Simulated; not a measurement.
# C3H14Si3Zn: single points with varied inputs

Aim: run C3H14Si3Zn under a spread of inputs, and see what each costs and gives.

Method: the settings change from run to run; program: unnamed code, Gaussian basis.

## Step 1: The relaxed structure

The geometry comes from an earlier relaxation with PBE0-D4 in a triple-zeta def2 set; it is a stationary point, not always the lowest conformer.

SMILES `[CH3][Zn][Si@@H]([SiH3])[C@H](C)[SiH3]`, 21 atoms, charge 0, spin multiplicity 1.

Atoms are counted from 1 here; the program's logs count them from 0.

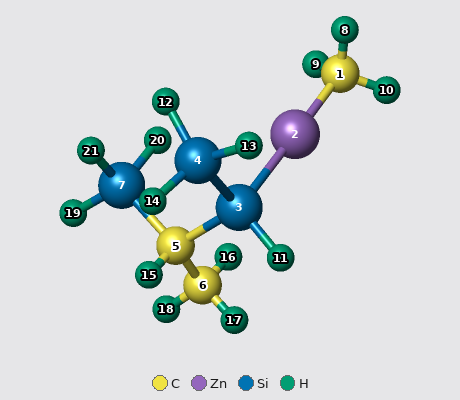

The structure; carbon yellow, zinc purple, silicon blue, hydrogen teal; atoms are numbered from 1 in the order of the file.

## Step 2: PBE/aug-cc-pVTZ

Options: atoms shaken by 0.08 Å, D4 dispersion, relativity set to scalar.

in.yaml

```yaml
crystal:
  periodic: [false, false, false]
  atoms:
    - {symbol: C, position_ang: [-3.498366, 0.687207, 1.216732]}
    - {symbol: Zn, position_ang: [-1.770385, 0.063165, 1.041892]}
    - {symbol: Si, position_ang: [0.682658, -0.231206, 0.990728]}
    - {symbol: Si, position_ang: [1.024817, -2.703130, 1.000313]}
    - {symbol: C, position_ang: [1.563025, 0.527247, -0.456749]}
    - {symbol: C, position_ang: [1.442329, 2.204307, -0.538994]}
    - {symbol: Si, position_ang: [0.428894, 0.038676, -2.122725]}
    - {symbol: H, position_ang: [-4.209311, -0.406710, 1.390283]}
    - {symbol: H, position_ang: [-4.151657, 0.919900, 0.320129]}
    - {symbol: H, position_ang: [-3.709079, 1.312485, 2.048624]}
    - {symbol: H, position_ang: [1.322009, 0.187022, 2.251769]}
    - {symbol: H, position_ang: [0.169323, -3.281932, -0.148509]}
    - {symbol: H, position_ang: [0.903228, -3.381356, 2.164768]}
    - {symbol: H, position_ang: [2.384825, -2.820343, 0.585751]}
    - {symbol: H, position_ang: [2.452098, 0.272823, -0.760609]}
    - {symbol: H, position_ang: [0.430972, 2.451501, -0.510104]}
    - {symbol: H, position_ang: [1.907439, 2.485328, 0.632421]}
    - {symbol: H, position_ang: [1.940642, 2.569175, -1.299845]}
    - {symbol: H, position_ang: [0.986556, 0.718523, -3.411012]}
    - {symbol: H, position_ang: [-0.866154, 0.300816, -2.068876]}
    - {symbol: H, position_ang: [0.761984, -1.429363, -2.241881]}
basis:
  gaussian: {orbitals: aug-cc-pVTZ}
hamiltonian: {xc: {name: PBE}, dispersion: d4, pseudopotentials: {relativity: scalar}}
output: {forces: true}
```

Command:

```
$ dft run in.yaml --threads 5 --pin off --events-out ev --progress --plain --max-ram 66560MiB --backend cuda --devices 0, --max-vram 37GiB
```

Log:

```text
Functional definition: PBE
  name "PBE"
  cite "Perdew, Burke & Ernzerhof, Phys. Rev. Lett. 77, 3865 (1996) doi:10.1103/PhysRevLett.77.3865"
  parent pbe
  parameter kappa = 0.804
  parameter beta = 0.06672455060314922
  exchange = pbe_x(kappa = kappa, mu = beta*pi^2/3)
  correlation = pbe_c(beta = beta)
3103 factors; their error is unknown
mean field evaluation 1: about -75740.3572 eV, gradient 1.3e2 eV
mean field evaluation 2: about -75545.0667 eV, gradient 2.9e2 eV
mean field evaluation 4: about -75767.4396 eV, gradient 4.1e1 eV
mean field evaluation 8: about -75771.7867 eV, gradient 8.2e-1 eV
mean field evaluation 16: about -75771.7207 eV, gradient 2.4e-3 eV
mean field -75771.72072936 eV, -2784.5593768871 hartree, gradient 3.2e-5 eV, S^2 0.000000; 0 other end points of the search recorded, 0 dependent functions left out
the calculation of the forces begins
reference -75771.72085687 eV, -2784.5593815729 hartree; 52, 52 occupied and 651, 651 virtual orbitals, 3103 factors
Total energy: -75772.31160372 eV, -2784.5810911193 hartree
Relativity: scalar
Atom 0 at    -3.498366     0.687207     1.216732 Å, force    -2.889709    -3.892208    -1.654091 eV/Å
Atom 1 at    -1.770385     0.063165     1.041892 Å, force     1.496001     0.462264    -0.049193 eV/Å
Atom 2 at     0.682658    -0.231206     0.990728 Å, force    -1.317616    -1.539279     0.128298 eV/Å
Atom 3 at     1.024817    -2.703130     1.000313 Å, force    -0.980004     2.773477    -3.375883 eV/Å
Atom 4 at     1.563025     0.527247    -0.456749 Å, force    -6.848015     3.756964    -1.461767 eV/Å
Atom 5 at     1.442329     2.204307    -0.538994 Å, force     0.466204    -4.413307     8.229113 eV/Å
Atom 6 at     0.428894     0.038676    -2.122725 Å, force     6.066501    -0.980774     0.278326 eV/Å
Atom 7 at    -4.209311    -0.406710     1.390283 Å, force     1.967003     2.484558     0.221420 eV/Å
Atom 8 at    -4.151657     0.919900     0.320129 Å, force     0.995468     0.543026     0.676098 eV/Å
Atom 9 at    -3.709079     1.312485     2.048624 Å, force    -0.436802     0.654014     0.812981 eV/Å
Atom 10 at     1.322009     0.187022     2.251769 Å, force     0.194969     0.294187     0.500175 eV/Å
Atom 11 at     0.169323    -3.281932    -0.148509 Å, force     0.294703     0.084579     0.659684 eV/Å
Atom 12 at     0.903228    -3.381356     2.164768 Å, force    -0.576027    -1.581712     2.863837 eV/Å
Atom 13 at     2.384825    -2.820343     0.585751 Å, force     1.410244    -0.315900    -0.454127 eV/Å
Atom 14 at     2.452098     0.272823    -0.760609 Å, force     5.242304    -1.754760    -1.201982 eV/Å
Atom 15 at     0.430972     2.451501    -0.510104 Å, force    -1.874436     0.719286    -0.039363 eV/Å
Atom 16 at     1.907439     2.485328     0.632421 Å, force    -1.035770     0.018406    -3.366526 eV/Å
Atom 17 at     1.940642     2.569175    -1.299845 Å, force     2.767542     2.026997    -3.760053 eV/Å
Atom 18 at     0.986556     0.718523    -3.411012 Å, force    -0.261985    -0.256234     0.791860 eV/Å
Atom 19 at    -0.866154     0.300816    -2.068876 Å, force    -4.240832     0.827877     0.442763 eV/Å
Atom 20 at     0.761984    -1.429363    -2.241881 Å, force    -0.439743     0.088538    -0.241570 eV/Å
Dipole moment:    -0.187853     0.187016     0.001399 e Å
```

Run time: 18 s. Hardware: 1 × H100 (card shared with other runs) with 5 threads of AMD EPYC 7R13, shared host.

Largest force 9.349 eV/Å, dipole 1.27 D.

## Step 3: rPW86-PBE/STO-3G

Options: charge +1, multiplicity 2, atoms shaken by 0.08 Å, D3(BJ) dispersion.

in.yaml

```yaml
crystal:
  periodic: [false, false, false]
  atoms:
    - {symbol: C, position_ang: [-3.617401, 0.723848, 1.255489]}
    - {symbol: Zn, position_ang: [-1.653233, 0.086832, 1.141840]}
    - {symbol: Si, position_ang: [0.529760, -0.225529, 0.796210]}
    - {symbol: Si, position_ang: [1.084279, -2.608267, 0.910309]}
    - {symbol: C, position_ang: [1.380355, 0.552132, -0.575628]}
    - {symbol: C, position_ang: [1.364479, 2.043420, -0.385645]}
    - {symbol: Si, position_ang: [0.465400, 0.059855, -2.039922]}
    - {symbol: H, position_ang: [-4.110383, -0.351758, 1.276666]}
    - {symbol: H, position_ang: [-3.821225, 0.866689, 0.243703]}
    - {symbol: H, position_ang: [-3.719906, 1.096116, 1.940134]}
    - {symbol: H, position_ang: [1.409826, 0.146229, 2.157699]}
    - {symbol: H, position_ang: [0.203762, -3.387215, -0.108106]}
    - {symbol: H, position_ang: [0.823587, -3.241982, 2.236465]}
    - {symbol: H, position_ang: [2.328417, -2.865925, 0.283552]}
    - {symbol: H, position_ang: [2.406941, 0.100501, -0.697505]}
    - {symbol: H, position_ang: [0.351562, 2.469818, -0.431551]}
    - {symbol: H, position_ang: [1.914382, 2.362843, 0.483164]}
    - {symbol: H, position_ang: [1.909497, 2.597164, -1.306795]}
    - {symbol: H, position_ang: [1.253085, 0.698627, -3.230438]}
    - {symbol: H, position_ang: [-0.884812, 0.288310, -1.969813]}
    - {symbol: H, position_ang: [0.717728, -1.492294, -2.357716]}
basis:
  gaussian: {orbitals: STO-3G}
total_charge: 1
magnetization: {spin_polarized: true, initial_magnetization: 1}
hamiltonian: {xc: {name: rPW86-PBE}, dispersion: d3bj}
```

Command:

```
$ dft run in.yaml --threads 5 --pin off --events-out ev --progress --plain --max-ram 66560MiB --backend cpu
```

Log:

```text
Functional definition: rPW86-PBE
  name "rPW86-PBE"
  cite "Murray, Lee & Langreth, J. Chem. Theory Comput. 5, 2754 (2009) doi:10.1021/ct900365q"
  cite "Perdew, Burke & Ernzerhof, Phys. Rev. Lett. 77, 3865 (1996) doi:10.1103/PhysRevLett.77.3865"
  parent pbe
  exchange = rpw86_x
  correlation = pbe_c
859 factors; integrals over basis functions are off by at most 6.0e-4 eV
mean field evaluation 1: about -73515.2873 eV, gradient 2.8e2 eV
mean field evaluation 2: about -73596.1232 eV, gradient 1.6e2 eV
mean field evaluation 4: about -74030.5924 eV, gradient 1.4e2 eV
mean field evaluation 8: about -74515.8673 eV, gradient 6.9e1 eV
mean field evaluation 16: about -74555.4554 eV, gradient 4.5e-2 eV
mean field evaluation 32: about -74555.4557 eV, gradient 1.3e-4 eV
mean field evaluation 64: about -74550.4835 eV, gradient 1.4e1 eV
mean field evaluation 96: about -74553.6757 eV, gradient 5.6e0 eV
mean field evaluation 128: about -74554.6654 eV, gradient 2.3e0 eV
mean field evaluation 160: about -74555.4555 eV, gradient 8.4e-5 eV
mean field -74555.45573022 eV, -2739.8624625825 hartree, gradient 3.8e-6 eV, S^2 0.867231; 10 other end points of the search recorded, 0 dependent functions left out
reference -74555.45584948 eV, -2739.8624669654 hartree; 52, 51 occupied and 22, 23 virtual orbitals, 859 factors
Total energy: -74556.10143037 eV, -2739.8861916255 hartree
```

It took 83 s on 5 threads of AMD EPYC 7R13, shared host.

⟨S²⟩ 0.867. The spin excess of 0.12 shows a contaminated determinant.

## Step 4: r2SCAN/cc-pVDZ

Set apart from the defaults: D3(BJ) with three-body dispersion.

in.yaml

```yaml
crystal:
  periodic: [false, false, false]
  atoms:
    - {symbol: C, position_ang: [-3.590637, 0.511150, 1.227395]}
    - {symbol: Zn, position_ang: [-1.675782, 0.150525, 1.107698]}
    - {symbol: Si, position_ang: [0.656238, -0.308885, 0.943994]}
    - {symbol: Si, position_ang: [1.039401, -2.618798, 0.862353]}
    - {symbol: C, position_ang: [1.421020, 0.550908, -0.571854]}
    - {symbol: C, position_ang: [1.377663, 2.076109, -0.426751]}
    - {symbol: Si, position_ang: [0.547092, -0.008061, -2.129406]}
    - {symbol: H, position_ang: [-4.152223, -0.412717, 1.389684]}
    - {symbol: H, position_ang: [-3.956238, 0.969760, 0.304796]}
    - {symbol: H, position_ang: [-3.812406, 1.190974, 2.054181]}
    - {symbol: H, position_ang: [1.394140, 0.177280, 2.155006]}
    - {symbol: H, position_ang: [0.149922, -3.288229, -0.127197]}
    - {symbol: H, position_ang: [0.757051, -3.217342, 2.197711]}
    - {symbol: H, position_ang: [2.448099, -2.944085, 0.496733]}
    - {symbol: H, position_ang: [2.462544, 0.212578, -0.641932]}
    - {symbol: H, position_ang: [0.346742, 2.443128, -0.380913]}
    - {symbol: H, position_ang: [1.877769, 2.407291, 0.487794]}
    - {symbol: H, position_ang: [1.862070, 2.578015, -1.269840]}
    - {symbol: H, position_ang: [1.065018, 0.704271, -3.330853]}
    - {symbol: H, position_ang: [-0.910191, 0.299707, -2.007572]}
    - {symbol: H, position_ang: [0.692716, -1.473579, -2.341016]}
basis:
  gaussian: {orbitals: cc-pVDZ}
hamiltonian: {xc: {name: r2SCAN}, dispersion: d3bjatm}
```

The command is unchanged.

Log:

```text
Functional definition: r2SCAN
  name "r2SCAN"
  cite "Furness, Kaplan, Ning, Perdew & Sun, J. Phys. Chem. Lett. 11, 8208 (2020) doi:10.1021/acs.jpclett.0c02405"
  cite "Furness, Kaplan, Ning, Perdew & Sun, J. Phys. Chem. Lett. 11, 9248 (2020) doi:10.1021/acs.jpclett.0c03077"
  parent r2scan
  parameter k0 = 0.174
  parameter k1 = 0.065
  parameter a1 = 4.9479
  exchange = r2scan_x(k0 = k0, k1 = k1, a1 = a1)
  correlation = r2scan_c
2558 factors; their error is unknown
mean field evaluation 1: about -75372.0038 eV, gradient 8.7e1 eV
mean field evaluation 2: about -75334.9008 eV, gradient 1.6e2 eV
mean field evaluation 4: about -75388.1708 eV, gradient 1.2e1 eV
mean field evaluation 8: about -75388.4123 eV, gradient 3.2e-1 eV
mean field evaluation 16: about -75388.3659 eV, gradient 6.2e-4 eV
mean field -75388.36591754 eV, -2770.4713473998 hartree, gradient 2.2e-5 eV, S^2 0.000000; 0 other end points of the search recorded, 0 dependent functions left out
reference -75388.36593554 eV, -2770.4713480614 hartree; 52, 52 occupied and 157, 157 virtual orbitals, 2558 factors
Total energy: -75388.55695561 eV, -2770.4783679196 hartree
```

Wall time 8.5 s (5 threads of AMD EPYC 7R13, shared host).

## Step 5: SVWN5/def2-mTZVPP

Options: coordinates scaled by 0.96, relativity set to none, high accuracy.

in.yaml

```yaml
crystal:
  periodic: [false, false, false]
  atoms:
    - {symbol: C, position_ang: [-3.447011, 0.490704, 1.178300]}
    - {symbol: Zn, position_ang: [-1.608750, 0.144504, 1.063390]}
    - {symbol: Si, position_ang: [0.629989, -0.296529, 0.906234]}
    - {symbol: Si, position_ang: [0.997825, -2.514046, 0.827859]}
    - {symbol: C, position_ang: [1.364179, 0.528872, -0.548980]}
    - {symbol: C, position_ang: [1.322556, 1.993065, -0.409681]}
    - {symbol: Si, position_ang: [0.525209, -0.007739, -2.044230]}
    - {symbol: H, position_ang: [-3.986134, -0.396208, 1.334096]}
    - {symbol: H, position_ang: [-3.797989, 0.930969, 0.292604]}
    - {symbol: H, position_ang: [-3.659909, 1.143335, 1.972014]}
    - {symbol: H, position_ang: [1.338374, 0.170189, 2.068806]}
    - {symbol: H, position_ang: [0.143925, -3.156700, -0.122110]}
    - {symbol: H, position_ang: [0.726769, -3.088649, 2.109803]}
    - {symbol: H, position_ang: [2.350175, -2.826322, 0.476864]}
    - {symbol: H, position_ang: [2.364042, 0.204075, -0.616255]}
    - {symbol: H, position_ang: [0.332873, 2.345403, -0.365676]}
    - {symbol: H, position_ang: [1.802659, 2.311000, 0.468282]}
    - {symbol: H, position_ang: [1.787587, 2.474894, -1.219046]}
    - {symbol: H, position_ang: [1.022417, 0.676100, -3.197619]}
    - {symbol: H, position_ang: [-0.873783, 0.287719, -1.927269]}
    - {symbol: H, position_ang: [0.665007, -1.414636, -2.247376]}
basis:
  gaussian: {orbitals: def2-mTZVPP}
hamiltonian: {xc: {name: SVWN5}, pseudopotentials: {relativity: none}}
accuracy: high
output: {forces: true}
```

Same command.

Log:

```text
Functional definition: SVWN5
  name "SVWN5"
  cite "Dirac, Proc. Camb. Phil. Soc. 26, 376 (1930) doi:10.1017/S0305004100016108"
  cite "Slater, Phys. Rev. 81, 385 (1951) doi:10.1103/PhysRev.81.385"
  cite "Vosko, Wilk & Nusair, Can. J. Phys. 58, 1200 (1980) doi:10.1139/p80-159"
  exchange = slater_x
  correlation = vwn5_c
5340 factors; integrals over basis functions are off by at most 8.2e-8 eV
mean field evaluation 1: about -75158.6037 eV, gradient 1.2e2 eV
mean field evaluation 2: about -74990.5917 eV, gradient 2.7e2 eV
mean field evaluation 4: about -75185.5626 eV, gradient 2.9e1 eV
mean field evaluation 8: about -75187.6347 eV, gradient 5.1e-1 eV
mean field evaluation 16: about -75187.6272 eV, gradient 1.2e-3 eV
mean field -75187.62723636 eV, -2763.0943369321 hartree, gradient 3.2e-8 eV, S^2 0.000000; 0 other end points of the search recorded, 0 dependent functions left out
the calculation of the forces begins
reference -75187.62724241 eV, -2763.0943371542 hartree; 52, 52 occupied and 189, 189 virtual orbitals, 5340 factors
Total energy: -75187.62724241 eV, -2763.0943371542 hartree
Atom 0 at    -3.447011     0.490704     1.178300 Å, force     1.239907    -0.235637    -0.065661 eV/Å
Atom 1 at    -1.608750     0.144504     1.063390 Å, force     0.326567    -0.041820    -0.061610 eV/Å
Atom 2 at     0.629989    -0.296529     0.906234 Å, force    -0.811828    -0.233608     0.046129 eV/Å
Atom 3 at     0.997825    -2.514046     0.827859 Å, force    -0.118109     0.480308    -0.008141 eV/Å
Atom 4 at     1.364179     0.528872    -0.548980 Å, force    -0.531143    -0.005983     0.138421 eV/Å
Atom 5 at     1.322556     1.993065    -0.409681 Å, force     0.030505    -0.533651    -0.082537 eV/Å
Atom 6 at     0.525209    -0.007739    -2.044230 Å, force    -0.013301    -0.092093    -0.075887 eV/Å
Atom 7 at    -3.986134    -0.396208     1.334096 Å, force    -0.993589    -1.682061     0.291811 eV/Å
Atom 8 at    -3.797989     0.930969     0.292604 Å, force    -0.638340     0.826630    -1.676504 eV/Å
Atom 9 at    -3.659909     1.143335     1.972014 Å, force    -0.372535     1.230234     1.500297 eV/Å
Atom 10 at     1.338374     0.170189     2.068806 Å, force     0.626066     0.438573     1.067641 eV/Å
Atom 11 at     0.143925    -3.156700    -0.122110 Å, force    -0.796503    -0.621969    -0.901961 eV/Å
Atom 12 at     0.726769    -3.088649     2.109803 Å, force    -0.248518    -0.550029     1.202874 eV/Å
Atom 13 at     2.350175    -2.826322     0.476864 Å, force     1.275726    -0.288489    -0.330542 eV/Å
Atom 14 at     2.364042     0.204075    -0.616255 Å, force     1.872692    -0.668575    -0.115376 eV/Å
Atom 15 at     0.332873     2.345403    -0.365676 Å, force    -1.885179     0.735309     0.099447 eV/Å
Atom 16 at     1.802659     2.311000     0.468282 Å, force     0.896635     0.680303     1.688793 eV/Å
Atom 17 at     1.787587     2.474894    -1.219046 Å, force     0.875610     0.990983    -1.531772 eV/Å
Atom 18 at     1.022417     0.676100    -3.197619 Å, force     0.480377     0.666579    -1.115890 eV/Å
Atom 19 at    -0.873783     0.287719    -1.927269 Å, force    -1.332915     0.288094     0.135784 eV/Å
Atom 20 at     0.665007    -1.414636    -2.247376 Å, force     0.117874    -1.383098    -0.205318 eV/Å
Dipole moment:     0.027646     0.235781     0.019182 e Å
```

Wall time 20 s (5 threads of AMD EPYC 7R13, shared host); peak memory 1.8 GiB.

Largest force 2.029 eV/Å, dipole 1.14 D.

## Step 6: LC-wPBE/cc-pVDZ

This run has multiplicity 3, atoms shaken by 0.15 Å, high accuracy.

in.yaml

```yaml
crystal:
  periodic: [false, false, false]
  atoms:
    - {symbol: C, position_ang: [-3.528761, 0.681109, 1.203424]}
    - {symbol: Zn, position_ang: [-1.832533, 0.028644, 0.859462]}
    - {symbol: Si, position_ang: [0.676124, -0.072674, 1.049292]}
    - {symbol: Si, position_ang: [1.295725, -2.668681, 0.777567]}
    - {symbol: C, position_ang: [1.493173, 0.293076, -0.724708]}
    - {symbol: C, position_ang: [1.676176, 1.975932, -0.513982]}
    - {symbol: Si, position_ang: [0.607073, 0.021762, -2.128837]}
    - {symbol: H, position_ang: [-4.269994, -0.506885, 1.618235]}
    - {symbol: H, position_ang: [-4.021037, 0.852748, 0.349010]}
    - {symbol: H, position_ang: [-3.466474, 1.315164, 2.211573]}
    - {symbol: H, position_ang: [1.334620, 0.025792, 2.056738]}
    - {symbol: H, position_ang: [0.297990, -3.081548, -0.297908]}
    - {symbol: H, position_ang: [1.069232, -3.119397, 2.120619]}
    - {symbol: H, position_ang: [2.772893, -3.117044, 0.482618]}
    - {symbol: H, position_ang: [2.509148, 0.323159, -0.704286]}
    - {symbol: H, position_ang: [0.397552, 2.632018, -0.319353]}
    - {symbol: H, position_ang: [1.789823, 2.463391, 0.346335]}
    - {symbol: H, position_ang: [2.153549, 2.590165, -1.465027]}
    - {symbol: H, position_ang: [0.901863, 0.483838, -3.172091]}
    - {symbol: H, position_ang: [-1.129528, 0.203605, -2.211990]}
    - {symbol: H, position_ang: [0.677398, -1.434755, -2.231525]}
basis:
  gaussian: {orbitals: cc-pVDZ}
magnetization: {spin_polarized: true, initial_magnetization: 2}
hamiltonian: {xc: {name: LC-wPBE}}
accuracy: high
output: {forces: true}
```

Launched as before.

Log:

```text
Functional definition: LC-wPBE
  name "LC-wPBE"
  cite "Vydrov & Scuseria, J. Chem. Phys. 125, 234109 (2006) doi:10.1063/1.2409292"
  cite "Heyd & Scuseria, J. Chem. Phys. 120, 7274 (2004) doi:10.1063/1.1668634"
  cite "Ernzerhof & Perdew, J. Chem. Phys. 109, 3313 (1998) doi:10.1063/1.476928"
  cite "Perdew, Burke & Ernzerhof, Phys. Rev. Lett. 77, 3865 (1996) doi:10.1103/PhysRevLett.77.3865"
  parent pbe
  parameter omega = 0.4/bohr
  exchange = pbe_x_sr(omega) + exact_x_lr(omega)
  correlation = pbe_c
5150 factors; integrals over basis functions are off by at most 3.0e-8 eV
1171 factors; integrals over basis functions are off by at most 2.5e-9 eV
mean field evaluation 1: about -75357.0534 eV, gradient 3.8e1 eV
mean field evaluation 2: about -75357.9990 eV, gradient 4.7e1 eV
mean field evaluation 4: about -75363.7363 eV, gradient 3.2e0 eV
mean field evaluation 8: about -75363.9398 eV, gradient 3.7e-1 eV
mean field evaluation 16: about -75363.9530 eV, gradient 6.0e-3 eV
mean field evaluation 32: about -75363.9530 eV, gradient 2.2e-5 eV
mean field -75363.95301649 eV, -2769.5741898341 hartree, gradient 7.3e-8 eV, S^2 2.007970; 2 other end points of the search recorded, 0 dependent functions left out
the calculation of the forces begins
reference -75363.95301649 eV, -2769.5741898341 hartree; 53, 51 occupied and 156, 158 virtual orbitals, 5150 factors
Total energy: -75363.95301649 eV, -2769.5741898341 hartree
Atom 0 at    -3.528761     0.681109     1.203424 Å, force    -0.569826    -4.443058     7.050547 eV/Å
Atom 1 at    -1.832533     0.028644     0.859462 Å, force     3.063804    -0.507902     0.352073 eV/Å
Atom 2 at     0.676124    -0.072674     1.049292 Å, force    -7.819788     0.772735    -9.200267 eV/Å
Atom 3 at     1.295725    -2.668681     0.777567 Å, force     1.791744    -1.152332    -1.912302 eV/Å
Atom 4 at     1.493173     0.293076    -0.724708 Å, force    -0.062198     5.715748     6.699521 eV/Å
Atom 5 at     1.676176     1.975932    -0.513982 Å, force    -5.817119     0.852743    -6.184543 eV/Å
Atom 6 at     0.607073     0.021762    -2.128837 Å, force    -8.058429    -5.960326     5.233020 eV/Å
Atom 7 at    -4.269994    -0.506885     1.618235 Å, force     2.404068     3.656160    -1.107393 eV/Å
Atom 8 at    -4.021037     0.852748     0.349010 Å, force    -2.568615     2.011952    -3.260273 eV/Å
Atom 9 at    -3.466474     1.315164     2.211573 Å, force    -0.756629    -0.812647    -2.693921 eV/Å
Atom 10 at     1.334620     0.025792     2.056738 Å, force     5.638138     0.495232     7.940333 eV/Å
Atom 11 at     0.297990    -3.081548    -0.297908 Å, force     0.353817     0.129826     0.563526 eV/Å
Atom 12 at     1.069232    -3.119397     2.120619 Å, force    -0.595508    -0.172950     1.116047 eV/Å
Atom 13 at     2.772893    -3.117044     0.482618 Å, force    -0.973341     0.073095    -0.057356 eV/Å
Atom 14 at     2.509148     0.323159    -0.704286 Å, force     3.773742    -1.886762    -0.448693 eV/Å
Atom 15 at     0.397552     2.632018    -0.319353 Å, force     3.125930    -2.212216    -1.570882 eV/Å
Atom 16 at     1.789823     2.463391     0.346335 Å, force     2.379125     1.261283     4.651870 eV/Å
Atom 17 at     2.153549     2.590165    -1.465027 Å, force    -1.025557    -1.843679     2.432411 eV/Å
Atom 18 at     0.901863     0.483838    -3.172091 Å, force     3.305562     4.842033    -9.911466 eV/Å
Atom 19 at    -1.129528     0.203605    -2.211990 Å, force     2.451246     0.085001     0.771524 eV/Å
Atom 20 at     0.677398    -1.434755    -2.231525 Å, force    -0.040165    -0.903936    -0.463776 eV/Å
Dipole moment:     0.332451     0.074439     0.065337 e Å
```

Run time: 61 s. Hardware: 5 threads of AMD EPYC 7R13, shared host; peak memory 2.4 GiB.

Largest force 12.099 eV/Å, dipole 1.67 D, ⟨S²⟩ 2.008.

(Part 1 of 2 ends here.)
